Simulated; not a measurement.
# Neighbours in MnPSe₃, shell by shell

MnPSe₃ (space group R3̄, No. 148), a = 6.285 Å and c = 19.430 Å. Cell and atoms were relaxed with PBE with D3(BJ) dispersion.

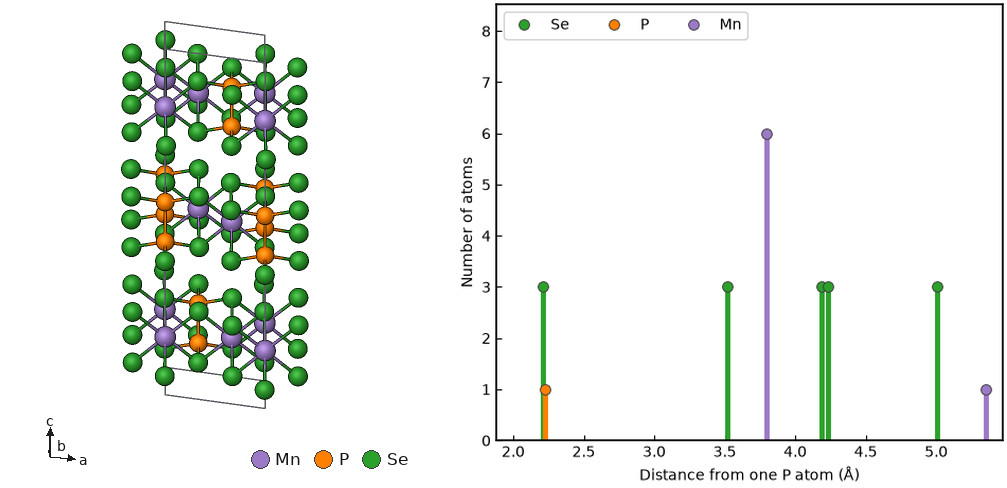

Counting outward from one P, the atoms come in shells: 3 Se at 2.21 Å, 1 P at 2.22 Å, 3 Se at 3.52 Å and 6 Mn at 3.80 Å. These are the distances at which a pair distribution function of the crystal peaks. The nearest other P atoms lie 2.22 Å away, 1.01 times as far as the first shell.

```
distance (Å)  element  atoms
       2.211       Se      3
       2.224        P      1
       3.518       Se      3
       3.796       Mn      6
       4.189       Se      3
       4.232       Se      3
       5.003       Se      3
       5.348       Mn      1
```

Cost of the run (cell relaxation, PBE+D3(BJ), spin-polarised, MnPSe3, 10 atoms, k-mesh 6×6×6, cutoff 420 eV): 4.3 min of wall time on 8 threads of Arm Neoverse V2, shared host.
